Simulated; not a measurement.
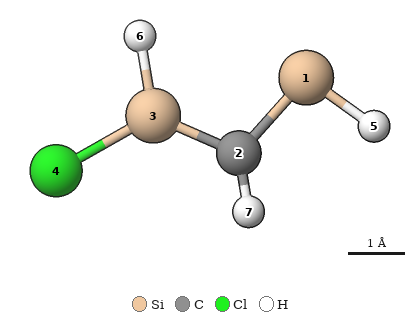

*The structure (ball-and-stick view, seen on its broad side; atoms are numbered from 1 in the order of the input).*

**Single-point calculation of CH₃ClSi₂**

System: CH₃ClSi₂.
Method: RKS wB97M-V/def2-TZVPP.

The geometry comes from this level: PBE0-D4/def2-TZVP.

## What the program printed
```
Functional definition: wB97M-V
  name "wB97M-V"
  cite "Mardirossian & Head-Gordon, J. Chem. Phys. 144, 214110 (2016) doi:10.1063/1.4952647"
  cite "Becke, J. Chem. Phys. 107, 8554 (1997) doi:10.1063/1.475007"
  cite "Vydrov & Van Voorhis, J. Chem. Phys. 133, 244103 (2010) doi:10.1063/1.3521275"
  # Of w^i u^j: cxij and so on, Table III.
  parameter omega = 0.3/bohr
  parameter cx = 0.15
  parameter cx01 = 1.007
  parameter cx10 = 0.259
  parameter css00 = 0.443
  parameter css04 = -1.437
  parameter css10 = -4.535
  parameter css20 = -3.390
  parameter css43 = 4.278
  parameter cos00 = 1.000
  parameter cos10 = 1.358
  parameter cos20 = 2.924
  parameter cos21 = -8.812
  parameter cos60 = -1.390
  parameter cos61 = 9.142
  parameter b = 6.0
  parameter c = 0.01
  gx(w, u) = 1 - cx + cx01*u + cx10*w
  gss(w, u) = css00 + css04*u^4 + css10*w + css20*w^2 + css43*w^4*u^3
  gos(w, u) = cos00 + cos10*w + (cos20 + cos21*u)*w^2 + (cos60 + cos61*u)*w^6
  exchange = spin_sum(e_x_unif_sr(omega)*gx(b97_w, b97_u_x)) + cx*exact_x_sr(omega) + exact_x_lr(omega)
  correlation = spin_sum(e_c_pw_mod_same_spin*gss(b97_w, b97_u_same))
      + integral(e_c_pw_mod_opposite_spin*gos(b97_w_opposite, b97_u_opposite)) + vv10(b, c)
1249 factors; their error is unknown
247 factors; integrals over basis functions are off by at most 2.7e-5 eV
mean field evaluation 1: about -29355.7245 eV, gradient 4.9e1 eV
mean field evaluation 2: about -29353.9889 eV, gradient 5.3e1 eV
mean field evaluation 4: about -29361.4859 eV, gradient 1.5e0 eV
mean field evaluation 8: about -29361.4986 eV, gradient 5.3e-2 eV
mean field evaluation 16: about -29361.5192 eV, gradient 6.2e-5 eV
mean field -29361.51918543 eV, -1079.0159281120 hartree, gradient 6.2e-5 eV, S^2 0.000000; 0 other end points of the search recorded, 0 dependent functions left out
reference -29361.51923305 eV, -1079.0159298619 hartree; 27, 27 occupied and 172, 172 virtual orbitals, 1249 factors
Total energy: -29361.51923305 eV, -1079.0159298619 hartree
```

This output came from the following input.

## Input file
```yaml
crystal:
  periodic: [false, false, false]
  atoms:
    - {symbol: Si, position_ang: [-1.197097, 0.966256, -0.032001]}
    - {symbol: C, position_ang: [-0.467038, -0.607570, -0.637848]}
    - {symbol: Si, position_ang: [0.732276, -1.098692, 0.477475]}
    - {symbol: Cl, position_ang: [1.895237, -2.756910, 0.360356]}
    - {symbol: H, position_ang: [-2.185146, 1.141175, -1.183754]}
    - {symbol: H, position_ang: [1.067340, -0.341960, 1.693689]}
    - {symbol: H, position_ang: [-0.713478, -1.165542, -1.535214]}
basis:
  gaussian: {orbitals: def2-TZVPP}
hamiltonian: {xc: {name: wB97M-V}}
```

Command:
```bash
dft run in.yaml --threads 2 --pin off --events-out ev --progress --plain --max-ram 4352MiB
```

## Key numbers

| quantity | value |
| --- | --- |
| outcome | converged |
| total energy | −29361.5192 eV |
| SCF solution under orbital rotations | stable |
| hardware | 2 threads of Intel Xeon @ 2.50GHz, 11 GiB of memory available, shared host |
| wall time | 11 s (CPU time 21 s) |
| peak memory | 0.5 GiB |
